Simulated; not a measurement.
# Magnetic state of MnPt from several starts

Aim: find out whether MnPt carries moments, and which collinear order costs least.

Calculated with an electronic-structure code; LDA; plane-wave spin-polarised DFT, collinear, default PAW files, self-consistent single point.

### 1. Set-up

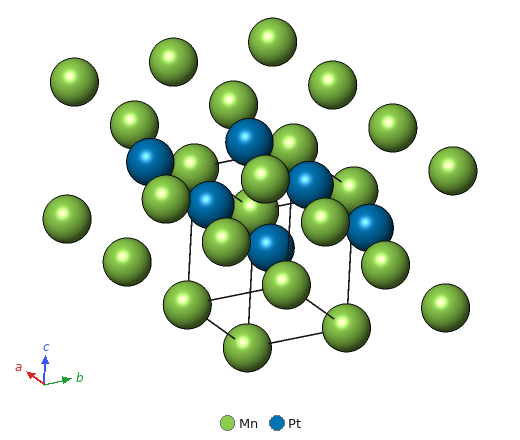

The starting structure, seen from a free direction (manganese green, platinum blue). 3×2×1 cells are drawn. Some periodic images of atoms are drawn too.

### 2. Start 1: ferro +

A self-consistent run from these starting moments shows which magnetic state they lead to.

All moments start parallel, the simplest order.

File input.yaml:

```yaml
crystal:
  lattice:
    - [2.83, 0.0, 0.0]
    - [0.0, 2.83, 0.0]
    - [0.0, 0.0, 3.66]
  atoms:
    - { symbol: Mn, position: [0.0, 0.0, 0.0], spin: 3.5 }
    - { symbol: Pt, position: [0.5, 0.5, 0.5] }
magnetization:
  spin_polarized: true
kpoints:
  mp_grid: { grid: [12, 12, 10] }
hamiltonian:
  xc: lda
scf:
  occupations: { method: fermi_dirac, width: 0.1 }
  lower_state_search: "off"
checkpoint:
  write: ground.run
  compress: false
  write_wavefunctions: false
  write_every: 100000
```

Launch:

```bash
> dft run input.yaml --threads 2 --pin off --max-ram 5120MiB --backend cpu --events-out ev --progress --plain --runs-dir out
```

Numbers of over 12 decimals in the logs are rounded to 6 here.

What it wrote:

```text
Engine: dft, aarch64-unknown-linux-gnu
Pseudopotentials: kind: paw
Pseudopotential: Mn, paw, valence charge 15, recommended cutoff 420 eV (normal), Mn.paw
Pseudopotential: Pt, paw, valence charge 18, recommended cutoff 420 eV (normal), Pt.paw
Functional definition: SPW92
  exchange = slater_x
  correlation = pw_c
Crystal: 2 atoms, lattice volume = 29.313 Å³
Basis set: ecut = 420 eV, 545 PW (Γ)
Bands: 23, of which v1, the nominal top of the filled ones, is band 17 counted from 1 (16 counted from 0)
Symmetry: 16 space group operations
Space group: P4/mmm (ITA 123), of the structure as read, at distance tolerance 3.1e-5 Å
Magnetic group: BNS 123.339 (UNI 999), of the structure as read, at distance tolerance 3.1e-5 Å
k-points: 168 of 1440
Non-local potential: Mn, projectors of the file, l = 0: 3, l = 1: 2, l = 2: 3, l = 3: 1
Non-local potential: Pt, projectors of the file, l = 0: 3, l = 1: 2, l = 2: 2, l = 3: 1
PAW form: soft (Blöchl's): semilocal exchange-correlation on the pseudo side does not see the compensation charge
PAW frozen core: Mn, regenerated for the run's functional, and the local potential with it (the file was generated under x = pbe(κ = 0.804, μ = 0.219515), c = pbe(β = 0.066725))
PAW frozen core: Pt, regenerated for the run's functional, and the local potential with it (the file was generated under x = pbe(κ = 0.804, μ = 0.219515), c = pbe(β = 0.066725))
PAW one-centre angular grid: Mn, 590 points (default); XC on 64 Gauss nodes
PAW one-centre angular grid: Pt, 590 points (default); XC on 64 Gauss nodes
Initial density: superposition of atomic densities (chi_scale 0.1, normalization cell)
Starting moments: Σ|m| = 3.5 μB on 1 of 2 sites
Initial wavefunctions: pseudopotential atomic-orbital guess
Functional: x = slater, c = lda
SCF iter   1: F=—  HF=-16088.462578 eV  |F-HF|=—  |Δ(HF+E_count)|=         —  Δρ=1.42e-1 (↑8.61e-2 ↓1.42e-1)  dr2=2.29e1  dr2_m=5.01e-1  M=2.555 μB ∫|m|=2.672 μB  β_m=0.30  ethr=3.10e-3  ⟨swp⟩=4.2  Hψ=27940  notcnv=0
preconditioner: auto → none  [metal: Δε(μ)=0.011 eV  Ē_g=8.746 eV  σ=0.100 eV  W_gap=0.03  n_scr=6 (ndim 8)  ℏωp=28.3 eV  f_vac=0.000  D(μ)=2.78/eV (n_scr^D=36)  sad-step TF]
SCF iter   2: F=—  HF=-16086.729184 eV  |F-HF|=—  |Δ(HF+E_count)|=    1.73e0  Δρ=5.64e-2 (↑5.64e-2 ↓4.49e-2)  dr2=1.99e0  dr2_m=6.03e-2  M=3.531 μB ∫|m|=3.556 μB  β_m=0.30  ethr=3.10e-3  ⟨swp⟩=3.5  Hψ=17436  notcnv=0  defer=57
SCF iter   3: F=—  HF=-16086.345170 eV  |F-HF|=—  |Δ(HF+E_count)|=   3.84e-1  Δρ=2.05e-2 (↑1.87e-2 ↓2.05e-2)  dr2=6.49e-2  dr2_m=7.69e-2  M=3.719 μB ∫|m|=3.749 μB  β_m=0.30  ethr=3.10e-3  ⟨swp⟩=2.6  Hψ=15697  notcnv=0  defer=64
SCF iter   4: F=—  HF=-16086.353000 eV  |F-HF|=—  |Δ(HF+E_count)|=   7.83e-3  Δρ=1.77e-2 (↑1.74e-2 ↓1.77e-2)  dr2=1.19e-2  dr2_m=7.34e-2  M=3.813 μB ∫|m|=3.844 μB  β_m=0.30  ethr=1.97e-4  ⟨swp⟩=1.4  Hψ=8513  notcnv=0  defer=64
Mixer restart at iter 4: flushing history
spin-set hold released at iteration 4 (the charge has settled, or the pull on large starting moments outlasts its swing): the magnetisation degrees of freedom join the quasi-Newton model from the next iteration; the mixer history was flushed
SCF iter   5: F=—  HF=-16086.364255 eV  |F-HF|=—  |Δ(HF+E_count)|=   1.13e-2  Δρ=1.52e-2 (↑1.40e-2 ↓1.52e-2)  dr2=7.10e-3  dr2_m=5.28e-2  M=3.860 μB ∫|m|=3.892 μB  β_m=0.49  ethr=3.62e-5  ⟨swp⟩=1.0  Hψ=7696  notcnv=0  defer=64
SCF iter   6: F=—  HF=-16086.432332 eV  |F-HF|=—  |Δ(HF+E_count)|=   6.81e-2  Δρ=1.80e-2 (↑1.80e-2 ↓1.62e-2)  dr2=4.61e-1  dr2_m=1.89e-3  M=3.887 μB ∫|m|=3.932 μB  β_m=0.22  ethr=2.15e-5  ⟨swp⟩=2.1  Hψ=14730  notcnv=0  defer=64  recentre
SCF iter   7: F=—  HF=-16086.381547 eV  |F-HF|=—  |Δ(HF+E_count)|=   5.08e-2  Δρ=6.94e-3 (↑6.93e-3 ↓6.94e-3)  dr2=3.12e-4  dr2_m=1.27e-2  M=3.952 μB ∫|m|=3.990 μB  β_m=0.49  ethr=2.15e-5  ⟨swp⟩=2.0  Hψ=17167  notcnv=0  defer=63
SCF iter   8: F=—  HF=-16086.385640 eV  |F-HF|=—  |Δ(HF+E_count)|=   4.09e-3  Δρ=5.33e-4 (↑5.33e-4 ↓4.31e-4)  dr2=8.74e-5  dr2_m=5.17e-5  M=4.026 μB ∫|m|=4.068 μB  β_m=0.63  ethr=9.44e-7  ⟨swp⟩=2.0  Hψ=14001  notcnv=0  defer=62
SCF iter   9: F=—  HF=-16086.385679 eV  |F-HF|=—  |Δ(HF+E_count)|=   3.82e-5  Δρ=3.98e-4 (↑3.98e-4 ↓1.32e-4)  dr2=3.65e-5  dr2_m=1.60e-5  M=4.027 μB ∫|m|=4.068 μB  β_m=0.78  ethr=2.65e-7  ⟨swp⟩=2.2  Hψ=13293  notcnv=0  defer=62
SCF iter  10: F=—  HF=-16086.385684 eV  |F-HF|=—  |Δ(HF+E_count)|=   5.65e-6  Δρ=1.46e-4 (↑1.46e-4 ↓4.93e-5)  dr2=4.90e-6  dr2_m=2.00e-6  M=4.029 μB ∫|m|=4.070 μB  β_m=0.68  ethr=1.11e-7  ⟨swp⟩=2.4  Hψ=10864  notcnv=0  defer=62
SCF iter  11: F=—  HF=-16086.385683 eV  |F-HF|=—  |Δ(HF+E_count)|=   1.04e-6  Δρ=4.41e-5 (↑3.52e-5 ↓4.41e-5)  dr2=1.17e-6  dr2_m=2.09e-7  M=4.029 μB ∫|m|=4.071 μB  β_m=0.62  ethr=1.48e-8  ⟨swp⟩=2.0  Hψ=11345  notcnv=0  defer=62
SCF iter  12: F=—  HF=-16086.385683 eV  |F-HF|=—  |Δ(HF+E_count)|=   1.79e-7  Δρ=1.76e-5 (↑5.68e-6 ↓1.76e-5)  dr2=2.18e-7  dr2_m=1.61e-8  M=4.029 μB ∫|m|=4.071 μB  β_m=0.67  ethr=3.55e-9  ⟨swp⟩=2.4  Hψ=11621  notcnv=0  defer=62
SCF iter  13: F=-16086.385683 eV  HF=-16086.385683 eV  |F-HF|=2.27e-8  |Δ(HF+E_count)|=   1.30e-8  Δρ=6.52e-6 (↑1.86e-6 ↓6.52e-6)  dr2=2.64e-8  dr2_m=1.87e-9  M=4.029 μB ∫|m|=4.070 μB  ethr=3.03e-10  ⟨swp⟩=2.0  Hψ=14367  notcnv=0
SCF 1 converged in 13 iterations: F = -16086.385683 eV  dr2 = 2.64e-8
  greatest PAW one-centre occupation: 1.003 electrons in one spin orbital (limit 2), on the Mn atom at site 0 (counted from 0), in its partial waves of l = 1
SCF converged after 13 iterations
Magnetization: 4.0291 μB (18.5146 up, 14.4854 down)
Absolute magnetization: 4.0710 μB (∫|ρ↑−ρ↓|, with the PAW one-centre terms)
Spin contamination: 0.0789 ħ² per cell (⟨S²⟩ above its minimum at these occupations)
Per-site moments (μB) at R_I (Å): [(3.568660, 1.118579), (0.349110, 1.118579)]
Free energy (F): -16086.385683 eV
Harris-Foulkes:  -16086.385683 eV  (|F-HF|=2.27e-8)
Internal energy: -16086.326025 eV  (E = F + TS)
E sigma→0 (E₀):  -16086.355854 eV
Entropy (-TS):   -0.059658 eV (-29.829 meV/atom)
Fermi energy:    19.018443 eV
--- Per-component energies (eV) ---
  E_band       = -379.950861
  E_kinetic    = 939.827403
  E_local      = -3352.450185  (includes V_loc(G=0)·N_el)
  E_nonlocal   = 457.044638
  E_hartree    = 1309.962703
  E_xc         = -372.391978
  E_vxc        = -446.865011  (∫ρ·V_xc dr)
  E_paw        = -10422.620848  (= ΣΔE_a)
  E_vpaw       = -597.434731  (= ΣTr[D̂ρ^β])
  E_aug_tail   = 0.000161  (compensation charges beyond the density's cutoff)
  E_ewald      = -4646.545741
  E_core_change = 0.847823  (= ΣΔE_core)
  E_smearing   = -0.059658  (= −TS)
  E_closure    = -0.000000  (closes the sum)
  Σ components = -16086.385683   (vs F -16086.385683, Δ=0.00e0)
```

The job ended after 5.8 s (2 threads of Arm Neoverse V2, shared host; peak memory 0.41 GiB).

The column dr2 measures how far the density is from self-consistency, as an energy; F and HF (Harris–Foulkes) agree once it is small.

Site moment by atom:

```
atom  site moment (μB)
 Mn1              3.57
 Pt2              0.35
```

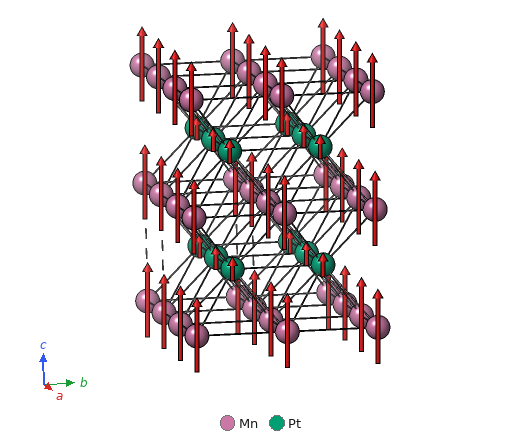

Site moment as arrows, the longest 3.57 μB. Up and down stand for the sign. Arrows give size and sign along the axis of quantisation, drawn up and down the page. Each arrow also spans its atom, so small moments look longer than they are. 3×2×2 cells are drawn. Some periodic images of atoms are drawn too.

The run ends ferromagnetic, with moments up to 3.57 μB.

### 3. Run 2 (antiferro q=(1/2,1/2,1/2) +−)

Wavevectors q are in fractions of the reciprocal vectors of the first cell as typed.

Now an order with opposed moments, at the same cutoff and smearing.

This order needs a doubled cell of 4 atoms.

input.yaml, the sections that differ from step 2:

```yaml
crystal:
  lattice:
    - [5.66, 0.0, 0.0]
    - [2.83, 2.83, 0.0]
    - [2.83, 0.0, 3.66]
  atoms:
    - { symbol: Mn, position: [0.0, 0.0, 0.0], spin: 3.5 }
    - { symbol: Mn, position: [0.5, 0.0, 0.0], spin: -3.5 }
    - { symbol: Pt, position: [0.75, 0.5, 0.5] }
    - { symbol: Pt, position: [0.25, 0.5, 0.5] }
kpoints:
  mp_grid: { grid: [12, 12, 12] }
# magnetization, hamiltonian, scf, checkpoint: as in step 2
```

What it wrote:

```text
[...]
Crystal: 4 atoms, lattice volume = 58.625 Å³
Basis set: ecut = 420 eV, 1129 PW (Γ)
Bands: 44, of which v1, the nominal top of the filled ones, is band 33 counted from 1 (32 counted from 0)
Symmetry: 16 space group operations
[...]
k-points: 163 of 1728
[...]
Starting moments: Σ|m| = 7 μB on 2 of 4 sites
Starting magnetic order: antiferromagnet; a translation exchanges its spin sublattices: spin-degenerate at every k-point
[...]
SCF iter   1: F=—  HF=-32177.200979 eV  |F-HF|=—  |Δ(HF+E_count)|=         —  Δρ=1.06e-1 (↑1.06e-1 ↓1.06e-1)  dr2=3.93e1  dr2_m=5.15e-1  M=0.000 μB ∫|m|=5.704 μB  β_m=0.30  ethr=3.10e-3  ⟨swp⟩=5.1  Hψ=22610  notcnv=0  defer=88
[...]
spin=Collinear: Kerker preconditioning applied to the charge; magnetization (m = ρ↑ − ρ↓) channel mixes plain (no charge-response kernel on spin).
SCF iter   2: F=—  HF=-32173.970860 eV  |F-HF|=—  |Δ(HF+E_count)|=    3.23e0  Δρ=4.47e-2 (↑4.47e-2 ↓4.47e-2)  dr2=3.16e0  dr2_m=2.64e-2  M=0.000 μB ∫|m|=6.760 μB  β_m=0.30  ethr=3.10e-3  ⟨swp⟩=3.3  Hψ=14481  notcnv=0  defer=194
[...]
SCF iter  12: F=-32173.308562 eV  HF=-32173.308562 eV  |F-HF|=3.12e-9  |Δ(HF+E_count)|=   6.24e-8  Δρ=1.29e-6 (↑1.29e-6 ↓1.29e-6)  dr2=5.41e-9  dr2_m=5.07e-11  M=0.000 μB ∫|m|=7.367 μB  ethr=1.52e-10  ⟨swp⟩=2.2  Hψ=13246  notcnv=0
SCF 1 converged in 12 iterations: F = -32173.308562 eV  dr2 = 5.41e-9
[...]
SCF converged after 12 iterations
Magnetization: 0.0000 μB (33.0000 up, 33.0000 down)
Absolute magnetization: 7.3837 μB (∫|ρ↑−ρ↓|, with the PAW one-centre terms)
[...]
Per-site moments (μB) at R_I (Å): [(3.488640, 1.118579), (-3.488640, 1.118579), (-1.0159241263517404e-16, 1.118579), (1.0159241263517402e-16, 1.118579)]
Free energy (F): -32173.308562 eV
[...]
Internal energy: -32173.238389 eV  (E = F + TS)
E sigma→0 (E₀):  -32173.273475 eV
Entropy (-TS):   -0.070173 eV (-17.543 meV/atom)
Fermi energy:    18.951322 eV
[...]
```

The job ended after 9.6 s (2 threads; peak memory 0.69 GiB).

Site moment by atom:

```
atom  site moment (μB)
 Mn1              3.49
 Mn2             -3.49
 Pt3              0.00
 Pt4              0.00
```

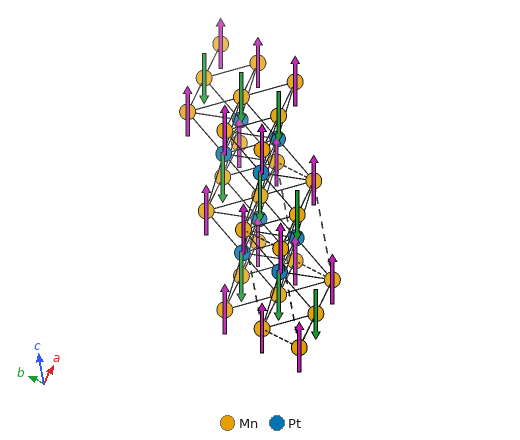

Site moment as arrows, the longest 3.49 μB. Up and down stand for the sign. Arrows give size and sign along the axis of quantisation, drawn up and down the page. The two directions have two colours. 1×2×2 cells are drawn. Some periodic images of atoms are drawn too.

The run ends antiferromagnetic, with moments up to 3.49 μB, 134 meV an atom below the first run in free energy.

### 4. Order 3, typed as antiferro q=(0,0,1/2) +−

The density is converged from the given moments; the state reached depends on that start.

The cell is doubled to 4 atoms to hold this order.

This run holds the same structure in another cell (a 5.660 → 2.830 Å, b 4.002 → 2.830 Å, c 4.626 → 7.320 Å, α 64.4 → 90.0°, β 52.3 → 90.0°, γ 45.0 → 90.0°).

input.yaml, the sections that differ from step 3:

```yaml
crystal:
  lattice:
    - [2.83, 0.0, 0.0]
    - [0.0, 2.83, 0.0]
    - [0.0, 0.0, 7.32]
  atoms:
    - { symbol: Mn, position: [0.0, 0.0, 0.0], spin: 3.5 }
    - { symbol: Mn, position: [0.0, 0.0, 0.5], spin: -3.5 }
    - { symbol: Pt, position: [0.5, 0.5, 0.25] }
    - { symbol: Pt, position: [0.5, 0.5, 0.75] }
kpoints:
  mp_grid: { grid: [12, 12, 5] }
# magnetization, hamiltonian, scf, checkpoint: as in step 3
```

What it wrote:

```text
[...]
Crystal: 4 atoms, lattice volume = 58.625 Å³
Basis set: ecut = 420 eV, 1133 PW (Γ)
Bands: 44, of which v1, the nominal top of the filled ones, is band 33 counted from 1 (32 counted from 0)
Symmetry: 16 space group operations
[...]
k-points: 84 of 720
[...]
Starting moments: Σ|m| = 7 μB on 2 of 4 sites
[...]
Absolute magnetization: 7.6671 μB (∫|ρ↑−ρ↓|, with the PAW one-centre terms)
[...]
Per-site moments (μB) at R_I (Å): [(3.563290, 1.118579), (-3.563290, 1.118579), (6.410022104396972e-16, 1.118579), (-6.177306332335833e-16, 1.118579)]
Free energy (F): -32172.897804 eV
[...]
Internal energy: -32172.789076 eV  (E = F + TS)
E sigma→0 (E₀):  -32172.843440 eV
Entropy (-TS):   -0.108728 eV (-27.182 meV/atom)
Fermi energy:    19.089539 eV
[...]
[key lines of the parts left out:]
SCF converged after 12 iterations
Magnetization: 0.0000 μB (33.0000 up, 33.0000 down)
```

Wall time 5.2 s (2 threads); peak memory 0.51 GiB.

Site moment by atom:

```
atom  site moment (μB)
 Mn1              3.56
 Mn2             -3.56
 Pt3              0.00
 Pt4              0.00
```

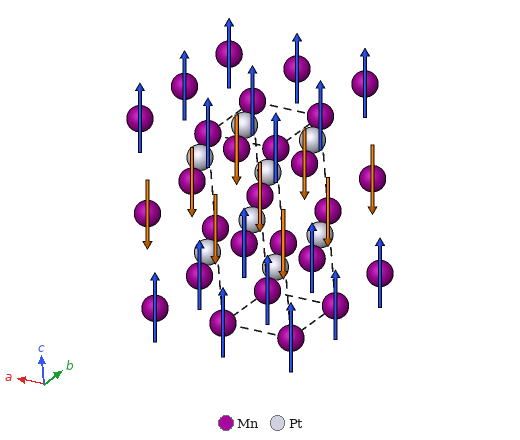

Site moment as arrows, the longest 3.56 μB. Up and down stand for the sign. Arrows give size and sign along the axis of quantisation, drawn up and down the page. The two directions have two colours. 2×2×1 cells are drawn. Some periodic images of atoms are drawn too.

The run ends antiferromagnetic, with moments up to 3.56 μB, 31.6 meV an atom below the first run in free energy.

### 5. Order 4, typed as antiferro q=(0,1/2,0) +−

This order needs a doubled cell of 4 atoms.

This run holds the same structure in another cell (b 2.830 → 5.660 Å, c 7.320 → 3.660 Å).

input.yaml, the sections that differ from step 4:

```yaml
crystal:
  lattice:
    - [2.83, 0.0, 0.0]
    - [0.0, 5.66, 0.0]
    - [0.0, 0.0, 3.66]
  atoms:
    - { symbol: Mn, position: [0.0, 0.0, 0.0], spin: 3.5 }
    - { symbol: Mn, position: [0.0, 0.5, 0.0], spin: -3.5 }
    - { symbol: Pt, position: [0.5, 0.25, 0.5] }
    - { symbol: Pt, position: [0.5, 0.75, 0.5] }
kpoints:
  mp_grid: { grid: [12, 6, 10] }
# magnetization, hamiltonian, scf, checkpoint: as in step 4
```

What it wrote:

```text
[...]
Crystal: 4 atoms, lattice volume = 58.625 Å³
Basis set: ecut = 420 eV, 1127 PW (Γ)
Bands: 44, of which v1, the nominal top of the filled ones, is band 33 counted from 1 (32 counted from 0)
Symmetry: 8 space group operations
[...]
k-points: 168 of 720
[...]
Starting moments: Σ|m| = 7 μB on 2 of 4 sites
[...]
Absolute magnetization: 7.5806 μB (∫|ρ↑−ρ↓|, with the PAW one-centre terms)
[...]
Per-site moments (μB) at R_I (Å): [(3.548097, 1.118579), (-3.548097, 1.118579), (-7.69439783150953e-17, 1.118579), (8.788540542344411e-17, 1.118579)]
Free energy (F): -32173.210487 eV
[...]
Internal energy: -32173.144293 eV  (E = F + TS)
E sigma→0 (E₀):  -32173.177390 eV
Entropy (-TS):   -0.066193 eV (-16.548 meV/atom)
Fermi energy:    19.019240 eV
[...]
[key lines of the parts left out:]
SCF converged after 11 iterations
Magnetization: 0.0000 μB (33.0000 up, 33.0000 down)
```

Wall time 9.9 s (2 threads); peak memory 0.69 GiB.

The run ends antiferromagnetic, with moments up to 3.55 μB, 110 meV an atom below the first run in free energy.

(Continued in part 2 of 2.)

[Logs and program files are shortened in this print: banners, set-up blocks, solver, clock and traceback lines can be left out without a mark of their own.]

[Logs are printed without paths, hosts, clocks, repeated set-up lines and the standing remarks that a program may print on its own settings, such as how far it seeks lower states.]

[Hosts, paths, dates, database ids (printed as entryN), source tags and the programs' standing remarks are cut or masked in the printed files.]

[Where a cell is said to come from a database of computed structures, the database is the Materials Project.]
